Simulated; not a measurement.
# Dielectric function and optical constants of TiPBr (model structure), part 2 of 3

Aim: the dielectric function of TiPBr (model structure), and the optical constants that follow from it. The cell was made here by substitution or stacking, whether or not such a phase is known. It was built so: All N replaced by P and Zr replaced by Ti in the P-3m1 structure of ZrBrN.

DFT, PBE, plane-wave PAW, default files, scalar-relativistic, independent-particle optical response without local fields.

So far: The structure; Relaxation. The relaxed cell has a = 3.546, c = 13.223 Å (conventional setting).

**3. Ground state and bands**

First the ground state: is it a metal or has it a gap?

This step: DFT, PBE, plane-wave PAW, default files, scalar-relativistic, ground state.

The input, input.yaml:

```yaml
crystal:
  lattice:
    - [3.5464221321, 0.0, 0.0]
    - [-1.7732110661, 3.071291659, 0.0]
    - [0.0, 0.0, 13.2229190081]
  atoms:
    - { symbol: Br, position: [0.3333333333, 0.6666666667, 0.6632331755] }
    - { symbol: Br, position: [0.6666666667, 0.3333333333, 0.3367668245] }
    - { symbol: Ti, position: [0.0, 0.0, 0.7986340723] }
    - { symbol: Ti, position: [0.0, 0.0, 0.2013659277] }
    - { symbol: P, position: [0.6666666667, 0.3333333333, 0.8938755115] }
    - { symbol: P, position: [0.3333333333, 0.6666666667, 0.1061244885] }
kpoints:
  mp_grid: { grid: [7, 7, 2] }
  band_path:
    path:
      - [[0.0, 0.0, 0.0], [0.5, 0.0, 0.0], [0.33333333, 0.33333333, 0.0], [0.0, 0.0, 0.0], [0.0, 0.0, 0.5], [0.5, 0.0, 0.5], [0.33333333, 0.33333333, 0.5], [0.0, 0.0, 0.5]]
      - [[0.5, 0.0, 0.5], [0.5, 0.0, 0.0]]
      - [[0.33333333, 0.33333333, 0.0], [0.33333333, 0.33333333, 0.5]]
    npoints: 7
scf:
  occupations: { method: fermi_dirac, width: 0.05 }
  n_extra_bands: 10
hamiltonian:
  xc: pbe
  pseudopotentials: { kind: paw }
output:
  forces: true
  stress: true
  populations: true
  write_bands: true
```

Launch:

```console
dft run input.yaml --threads 2 --pin off --max-ram 5120MiB --backend cpu --events-out ev --progress --plain --runs-dir out
```

Numbers of over 12 decimals in the logs are rounded to 6 here.

Log:

```text
[...]
Crystal: 6 atoms, lattice volume = 144.025 Å³
Basis set: ecut = 420 eV, 2739 PW (Γ), exchange–correlation on 48×48×180 points (8 copies of the dense FFT grid, shifted against one another)
Bands: 34, of which v1, the nominal top of the filled ones, is band 24 counted from 1 (23 counted from 0)
Symmetry: 12 space group operations
[...]
k-points: 16 of 98
[...]
SCF iter   1: F=—  HF=-12081.956944 eV  |F-HF|=—  |Δ(HF+E_count)|=         —  Δρ=4.02e-3  dr2=2.30e-2  ethr=1.77e-3  ⟨swp⟩=9.7  Hψ=2983  notcnv=0
[...]
SCF iter   8: F=-12081.955898 eV  HF=-12081.955898 eV  |F-HF|=9.85e-9  |Δ(HF+E_count)|=   2.22e-7  Δρ=2.95e-6  dr2=5.33e-8  ethr=2.08e-10  ⟨swp⟩=9.6  Hψ=2833  notcnv=0
SCF 1 converged in 8 iterations: F = -12081.955898 eV  dr2 = 5.33e-8
[...]
NSCF: frozen V_eff on 66 k-points
SCF converged after 8 iterations
Free energy (F): -12081.955898 eV
[...]
Internal energy: -12081.955892 eV  (E = F + TS)
E sigma→0 (E₀):  -12081.955895 eV
Entropy (-TS):   -0.000005 eV (-0.001 meV/atom)
Fermi energy:    6.239324 eV
[...]
--- Forces (eV/Å), atoms counted from 1 ---
  atom   1  Br     0.00000000    -0.00000000    -0.00222621
  atom   2  Br    -0.00000000     0.00000000     0.00222621
  atom   3  Ti     0.00000000     0.00000000     0.00715849
  atom   4  Ti     0.00000000    -0.00000000    -0.00715849
  atom   5  P      0.00000000     0.00000000    -0.00470252
  atom   6  P     -0.00000000    -0.00000000     0.00470252
  max |Σ_I F_I| component: 3.79e-17 eV/Å
--- Stress (GPa, compression-positive) ---
        0.010867      -0.000000       0.000000
       -0.000000       0.010867      -0.000000
        0.000000      -0.000000       0.028411
  P = ⅓ Tr σ = 0.0167 GPa (0.167 kbar)
--- Band table (eV; the first three rows and the last of 16) ---
  k-point 0: bands = [... 20 lower, 5.6674, 5.6674, 5.7234, 5.7234, 6.9875, 6.9875, 7.0149, 7.0149, ... 6 higher]
  k-point 1: bands = [... 20 lower, 5.6716, 5.6716, 5.7191, 5.7191, 6.9871, 6.9871, 7.0153, 7.0153, ... 6 higher]
  k-point 2: bands = [... 20 lower, 5.2323, 5.4298, 5.5233, 5.5277, 7.0190, 7.0561, 7.2365, 7.2612, ... 6 higher]
  k-point 15: bands = [... 20 lower, 4.1642, 4.9061, 5.1935, 5.3465, 7.2825, 7.2938, 7.5544, 7.5828, ... 6 higher]
--- Löwdin populations: 6 sites ---
  site symbol       q [e]
     0     Br      7.2152
     1     Br      7.2152
     2     Ti     11.3260
     3     Ti     11.3260
     4      P      5.3187
     5      P      5.3187
  spilling = 0.005840 (of n_electrons = 48.000000)
```

The job ended after 1.9 s (2 threads of AMD EPYC 9R45, shared host; peak memory 0.53 GiB).

The column dr2 measures how far the density is from self-consistency, as an energy; F and HF (Harris–Foulkes) agree once it is small.

Read-outs, printed or worked out from the files:

| Quantity | Value |
| --- | --- |
| free energy | -12081.9559 eV |
| Fermi energy | 6.239 eV |
| gap by band count | 1.070 eV |
| electrons | 48 |
| symmetry operations | 12 |
| pressure | 0.01671 GPa |
| volume | 144.0 Å³ |
| gap on the path | 1.049 eV |
| least direct gap on the path | 1.264 eV |

There is a gap, 1.05 eV on the path, so no carriers' term is needed. The cell is left with a pressure of 0.0 GPa and forces up to 0.01 eV/Å after its relaxation.

Electronic bands along the path, in eV, zero at the Fermi level; v1 is the highest filled band, c1 the lowest empty one:

| point | v4 | v3 | v2 | v1 | c1 | c2 | c3 | c4 |
| --- | --- | --- | --- | --- | --- | --- | --- | --- |
| Γ | -0.57 | -0.57 | -0.52 | -0.52 | 0.75 | 0.75 | 0.78 | 0.78 |
| M | -1.38 | -1.35 | -1.07 | -0.81 | 0.53 | 1.26 | 1.62 | 1.63 |
| K | -2.28 | -1.42 | -0.94 | -0.94 | 1.21 | 1.25 | 1.30 | 1.30 |
| Γ | -0.57 | -0.57 | -0.52 | -0.52 | 0.75 | 0.75 | 0.78 | 0.78 |
| A | -0.57 | -0.57 | -0.52 | -0.52 | 0.75 | 0.75 | 0.78 | 0.78 |
| L | -1.38 | -1.36 | -1.07 | -0.81 | 0.53 | 1.26 | 1.62 | 1.63 |
| H | -2.27 | -1.43 | -0.94 | -0.94 | 1.21 | 1.25 | 1.31 | 1.31 |
| A | -0.57 | -0.57 | -0.52 | -0.52 | 0.75 | 0.75 | 0.78 | 0.78 |
| jump to L | -1.38 | -1.36 | -1.07 | -0.81 | 0.53 | 1.26 | 1.62 | 1.63 |
| M | -1.38 | -1.35 | -1.07 | -0.81 | 0.53 | 1.26 | 1.62 | 1.63 |
| jump to K | -2.28 | -1.42 | -0.94 | -0.94 | 1.21 | 1.25 | 1.30 | 1.30 |
| H | -2.27 | -1.43 | -0.94 | -0.94 | 1.21 | 1.25 | 1.31 | 1.31 |

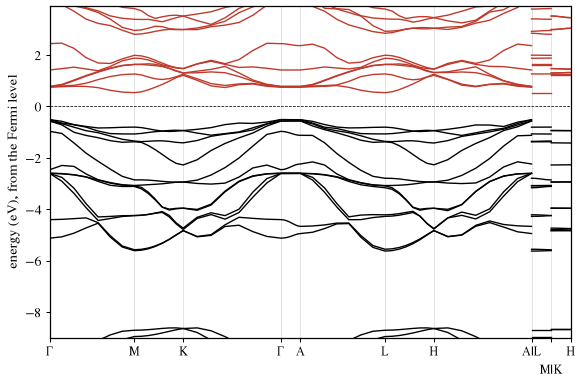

Electronic bands along the path; lines of filled and empty bands in two colours.

**4. Spectrum**

The spectrum is a sum over vertical transitions between filled and empty bands at the fixed density, so many empty bands are needed.

This step: DFT, PBE, plane-wave PAW, default files, scalar-relativistic, independent-particle optical response without local fields.

input.yaml, the sections that differ from step 3:

```yaml
kpoints:
  mp_grid: { grid: [7, 7, 2] }
scf:
  occupations: { method: fixed }
output:
  optics:
    e_range: [0, 25]
    de: 0.05
    sigma: 0.15
    nscf_kmesh: { grid: [9, 9, 2] }
    bands: auto
# crystal, hamiltonian: as in step 3
```

Log:

```text
[...]
Crystal: 6 atoms, lattice volume = 144.025 Å³
Basis set: ecut = 420 eV, 2739 PW (Γ)
Bands: 30, of which v1, the nominal top of the filled ones, is band 24 counted from 1 (23 counted from 0)
Symmetry: 12 space group operations
[...]
k-points: 16 of 98
[...]
SCF iter   1: F=—  HF=-12081.957101 eV  |F-HF|=—  |Δ(HF+E_count)|=         —  Δρ=4.01e-3  dr2=2.43e-2  ethr=1.77e-3  ⟨swp⟩=5.6  Hψ=1944  notcnv=0  defer=50
[...]
SCF iter  13: F=-12081.955960 eV  HF=-12081.955960 eV  |F-HF|=0.00e0  |Δ(HF+E_count)|=  3.64e-12  Δρ=2.40e-8  dr2=1.43e-12  ethr=1.00e-12  ⟨swp⟩=1.1  Hψ=1003  notcnv=0
SCF 1 converged in 13 iterations: F = -12081.955960 eV  dr2 = 1.43e-12
[...]
output.optics: what the bands over the 127 summed would add to eps1, eps2 and the energy-loss function is held between a lower and an upper bound (12 Lanczos steps). eps1, eps2 and their loss function (loss_summed_bands) are given on every row as the summed bands alone make them. Along an axis, on a row where the two bounds hold the loss function to about 1 % of the greater of itself and 0.5 % of |1/eps|, its cell (loss_completed) is given, with the completed eps1 and eps2 that it is formed of (a cell that is left empty reads nan in the table and null in the record). The two bounds hold it so along every axis on all 501 rows up to 25.000 eV. [rest of the remark cut]
SCF converged after 13 iterations
Free energy (F): -12081.955960 eV
[...]
Internal energy: -12081.955960 eV  (E = F + TS)
E sigma→0 (E₀):  -12081.955960 eV
Fermi energy:    5.723455 eV
[...]
--- Band table (eV; the first three rows and the last of 16) ---
  k-point 0: bands = [... 20 lower, 5.6675, 5.6675, 5.7235, 5.7235, 6.9876, 6.9876, 7.0150, 7.0150, ... 2 higher]
  k-point 1: bands = [... 20 lower, 5.6717, 5.6717, 5.7192, 5.7192, 6.9872, 6.9872, 7.0154, 7.0154, ... 2 higher]
  k-point 2: bands = [... 20 lower, 5.2324, 5.4298, 5.5234, 5.5278, 7.0191, 7.0562, 7.2366, 7.2613, ... 2 higher]
  k-point 15: bands = [... 20 lower, 4.1643, 4.9062, 5.1936, 5.3466, 7.2826, 7.2939, 7.5545, 7.5829, ... 2 higher]
```

Wall time 45 s (2 threads); peak memory 1.5 GiB; 88 s of CPU time.

Read-outs, printed or worked out from the files:

- electronic dielectric constant ε∞, mean over x, y and z (by symmetry where fewer were run): 14.83
- absorption onset, first axis (α over 10⁴ cm⁻¹, or the direct gap if that lies higher): 1.264 eV
- main peak of Im epsilon, first axis: 1.614 eV
- centre of weight of the strongest loss peak in the window: 18.93 eV
- photocurrent from vertical transitions in a film 500 nm thick on a perfect mirror (two passes), AM1.5G, no front reflection, all carriers collected: 36.95 mA/cm²
- least direct gap on the mesh: 1.264 eV
- bands summed: 127
- spectra valid up to: 37.52 eV
- program's estimate of the k-sum error in Im epsilon: 0.1 %
- electrons in the f-sum: 38.06

The Im ε has structure finer than the step of the table below, so its rows give means over 2 eV, whole bins alone (the curve runs from 0 to 25 eV). Peaks (eV: height): E ∥ x or y 1.6: 38.5, 4.3: 12.0; E ∥ z 1.8: 12.0, 4.3: 10.8, 7.2: 8.50.

The Im ε by photon energy; means over each step:

| photon energy (eV) | E ∥ x or y | E ∥ z |
| --- | --- | --- |
| 2 | 18.2 | 6.42 |
| 4 | 6.36 | 5.78 |
| 6 | 2.51 | 4.61 |
| 8 | 2.97 | 5.25 |
| 10 | 4.09 | 2.96 |
| 12 | 2.60 | 2.64 |
| 14 | 1.29 | 1.40 |
| 16 | 0.586 | 0.721 |
| 18 | 0.364 | 0.426 |
| 20 | 0.236 | 0.226 |
| 22 | 0.164 | 0.168 |
| 24 | 0.127 | 0.107 |

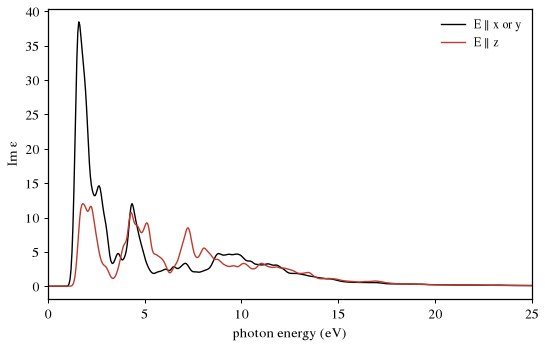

Im ε, plotted against photon energy.

Table of Re ε by photon energy:

| photon energy (eV) | E ∥ x or y | E ∥ z |
| --- | --- | --- |
| 0 | 17.4 | 9.60 |
| 2 | -3.44 | 7.88 |
| 4 | 4.20 | 8.76 |
| 6 | 0.747 | 0.378 |
| 8 | 2.03 | 0.769 |
| 10 | -0.400 | 0.209 |
| 12 | -1.33 | -0.648 |
| 14 | -0.926 | -0.994 |
| 16 | -0.367 | -0.360 |
| 18 | -0.0365 | -0.186 |
| 20 | 0.187 | 0.166 |
| 22 | 0.371 | 0.351 |
| 24 | 0.494 | 0.498 |

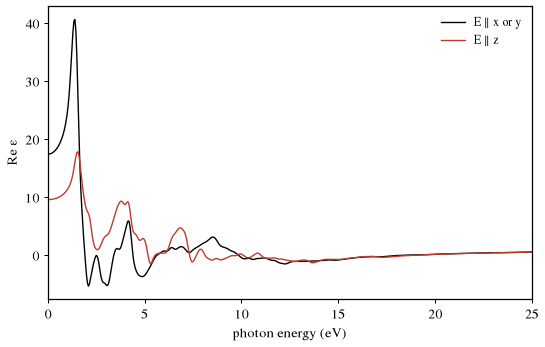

Re ε, plotted against photon energy.

Values under 1 per cm are given as 1. Absorption coefficient against photon energy:

| photon energy (eV) | E ∥ x or y (1/cm) | E ∥ z (1/cm) |
| --- | --- | --- |
| 0.00 | 1 | 1 |
| 2.00 | 7.8e5 | 3.4e5 |
| 4.00 | 4.0e5 | 4.1e5 |
| 6.00 | 5.7e5 | 7.7e5 |
| 8.00 | 5.6e5 | 1.2e6 |
| 10.00 | 1.6e6 | 1.2e6 |
| 12.00 | 1.8e6 | 1.6e6 |
| 14.00 | 1.6e6 | 1.6e6 |
| 16.00 | 1.2e6 | 1.2e6 |
| 18.00 | 8.0e5 | 9.9e5 |
| 20.00 | 4.5e5 | 4.5e5 |
| 22.00 | 2.8e5 | 3.2e5 |
| 24.00 | 2.0e5 | 1.7e5 |

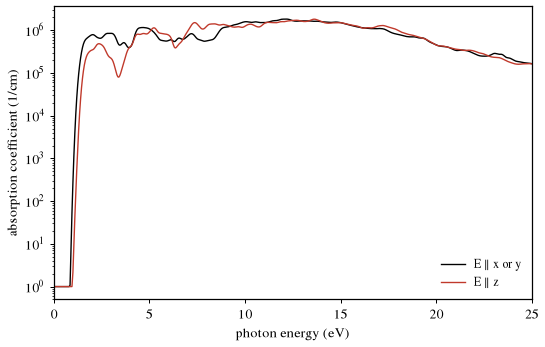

Absorption coefficient against photon energy.

The refractive index n and extinction k by photon energy:

| photon energy (eV) | n, E ∥ x or y | k, E ∥ x or y | n, E ∥ z | k, E ∥ z |
| --- | --- | --- | --- | --- |
| 0.0 | 4.18 | 0 | 3.10 | 0 |
| 2.5 | 2.60 | 2.60 | 2.07 | 1.80 |
| 5.0 | 1.00 | 2.12 | 2.42 | 1.79 |
| 7.5 | 1.28 | 0.829 | 1.50 | 1.83 |
| 10.0 | 1.42 | 1.55 | 1.30 | 1.22 |
| 12.5 | 0.720 | 1.32 | 0.918 | 1.33 |
| 15.0 | 0.412 | 0.987 | 0.496 | 0.984 |
| 17.5 | 0.344 | 0.535 | 0.378 | 0.668 |
| 20.0 | 0.486 | 0.222 | 0.464 | 0.221 |
| 22.5 | 0.665 | 0.108 | 0.632 | 0.121 |
| 25.0 | 0.759 | 0.0649 | 0.757 | 0.0643 |

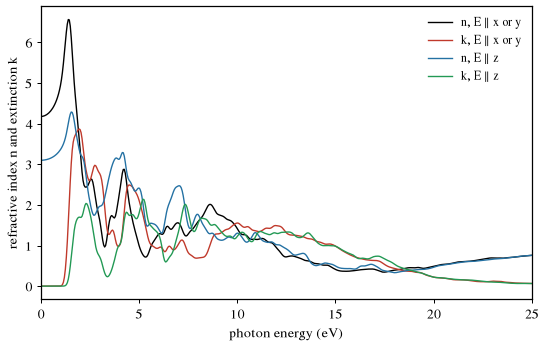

Refractive index n and extinction k, plotted against photon energy.

The reflectivity at normal incidence has structure finer than the step of the table below, so its rows give means over 1 eV, whole bins alone (the curve runs from 0 to 25 eV). Peaks (eV: height): E ∥ x or y 2.0: 60.3, 3.1: 57.1, 5.0: 52.7, 7.2: 20.6, 15.2: 45.1; E ∥ z 1.7: 41.0, 5.2: 41.6, 7.4: 39.3, 8.4: 33.9, 13.8: 43.9, 15.2: 39.5, 17.9: 36.4.

Reflectivity at normal incidence against photon energy; means over each step:

| photon energy (eV) | E ∥ x or y (%) | E ∥ z (%) |
| --- | --- | --- |
| 1 | 46.0 | 30.5 |
| 2 | 56.6 | 39.0 |
| 3 | 48.2 | 19.3 |
| 4 | 29.6 | 31.3 |
| 5 | 47.9 | 36.0 |
| 6 | 17.0 | 21.2 |
| 7 | 17.1 | 28.5 |
| 8 | 12.5 | 30.9 |
| 9 | 23.6 | 29.7 |
| 10 | 29.8 | 24.8 |
| 11 | 29.6 | 24.9 |
| 12 | 36.5 | 29.4 |
| 13 | 36.9 | 33.5 |
| 14 | 38.9 | 39.6 |
| 15 | 42.8 | 37.3 |
| 16 | 37.0 | 32.3 |
| 17 | 32.3 | 28.9 |
| 18 | 26.9 | 33.9 |
| 19 | 19.1 | 24.0 |
| 20 | 14.1 | 15.7 |
| 21 | 8.63 | 9.30 |
| 22 | 5.90 | 6.50 |
| 23 | 3.90 | 4.60 |
| 24 | 3.13 | 3.08 |

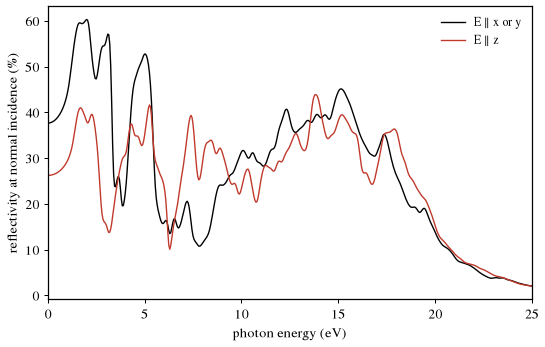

Reflectivity at normal incidence, plotted against photon energy.

Optical constants at common wavelengths, from n + ik = √ε:

| wavelength (nm) | n xy | k xy | R (%) xy | 1/α xy | n z | k z | R (%) z | 1/α z |
| --- | --- | --- | --- | --- | --- | --- | --- | --- |
| 1550 | 4.58 | 0.000 | 41.1 | over 1 mm | 3.25 | 0.000 | 28.0 | over 1 mm |
| 1064 | 5.56 | 0.131 | 48.3 | 643 nm | 3.52 | 0.002 | 31.1 | 37 µm |
| 450 | 2.26 | 2.974 | 53.6 | 12 nm | 1.76 | 1.080 | 19.8 | 33 nm |
| 405 | 1.43 | 2.691 | 56.5 | 12 nm | 1.98 | 0.647 | 14.8 | 50 nm |
| 365 | 1.28 | 1.341 | 26.8 | 22 nm | 2.50 | 0.231 | 18.8 | 126 nm |
| 308 | 2.36 | 1.019 | 23.5 | 24 nm | 3.15 | 1.027 | 31.0 | 24 nm |
| 193 | 1.47 | 0.913 | 15.2 | 17 nm | 1.86 | 0.620 | 13.1 | 25 nm |

Rows near the edge hang on the gap, which this functional as a rule makes too small, and phonon-assisted absorption is left out.

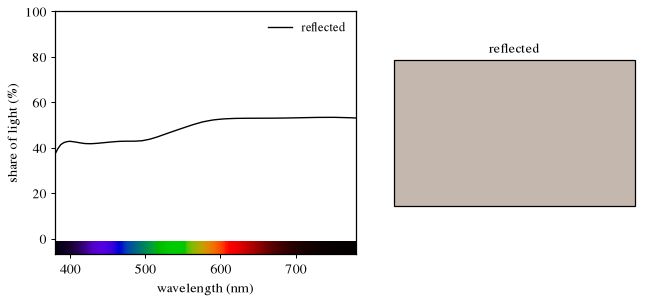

Light reflected across the visible range, with the colour that it makes of daylight (sRGB).

In reflection the computed colour is faintly orange: x = 0.332, y = 0.343, luminous reflectivity 49 %.

The f-sum over the summed bands holds 38.1 of the cell's 48 electrons outside the frozen cores, 20 of which lie in bands more than 12 eV below the Fermi level, whose transitions come at higher energies. Up to 25 eV the strength has a mean oscillator energy of 4.1 eV, well above the main peak, so higher transitions carry much of it.

(Continued in part 3 of 3.)

[Logs are printed without paths, hosts, clocks, repeated set-up lines and the standing remarks that a program may print on its own settings, such as how far it seeks lower states.]

[Hosts, paths, dates, database ids (printed as entryN), source tags and the programs' standing remarks are cut or masked in the printed files.]
